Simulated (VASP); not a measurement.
**Si: density, localisation and related maps**

```yaml
crystal:
  lattice:
    - [3.25685, -0.00311, -2.43247]
    - [-0.00764, 3.37442, -0.00581]
    - [0.09856, -0.00453, 2.55877]
  atoms:
    - { symbol: Si, position: [0.00000, 0.00000, 0.00000] }
    - { symbol: Si, position: [0.50000, 0.50000, 0.00000] }
```

Space group P-1; a structure from a database of computed crystals, not necessarily the ambient phase; changed on purpose from its base cell (strain = 0.04; cell sheared at random, sigma 0.06, atoms nudged by 0.01 A).

Level of theory: Kohn-Sham DFT of a periodic cell, PBE, VASP PAW PBE potentials, recommended in VASP.

Core electrons are frozen (PAW), and the valence fields are smoothed inside the atomic spheres.

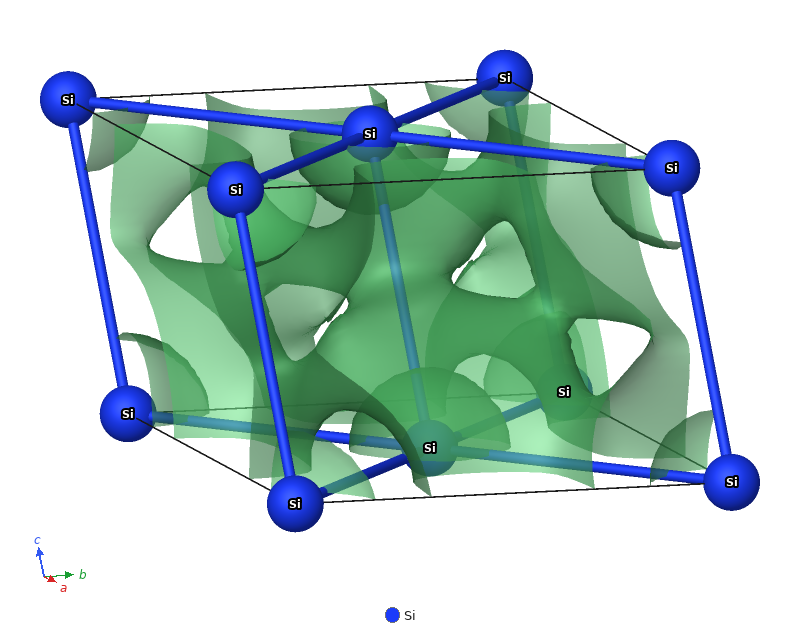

Figure 1. Isosurface of the ELF at 0.55 (green), seen slightly off an axis. Only the valence region is drawn (cores and ρ < 0.01 e/Å³ removed). Sticks mark near contacts.

Where are the electrons localised?

At this value the surface marks out one network that runs through the whole crystal, counted in one cell of 2 atoms. Any copies at cell faces, edges or corners count once. There are no localised bonds or lone pairs at this value. Profiles from the grid: Si–Si (2.56 Å): the ELF peaks at about 0.70 between the atoms. Si–Si (2.64 Å): the ELF peaks at about 0.75 between the atoms.

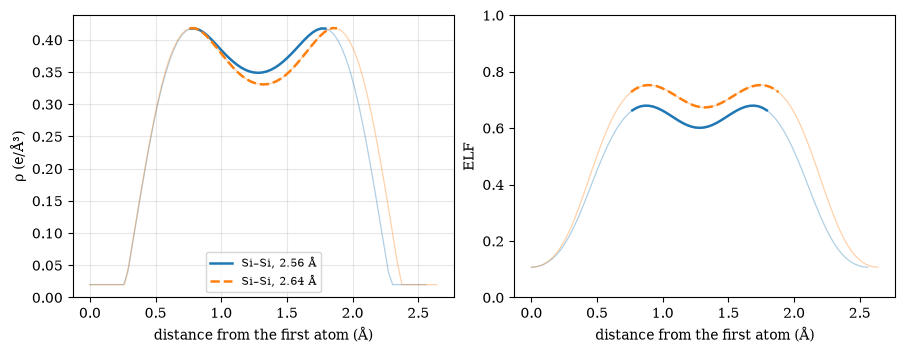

Figure 2. Valence electron density and ELF along straight lines between neighbouring atoms. Thin, pale parts lie inside the atomic spheres.

What can be read from the curves?

Si–Si (2.56 Å): the density is about 0.35 e/Å³ at the midpoint; the ELF peaks at about 0.70 between the atoms.
Si–Si (2.64 Å): ρ at the midpoint is about 0.33 e/Å³; the ELF peaks at about 0.75 between the atoms.

Run time: the PBE single point behind this took 22 s on one MPI rank of Intel Xeon 6975P-C (Granite Rapids). Command: `mpirun -np 1 vasp_std > vasp.out`. The host was shared with other jobs, which can slow a run.
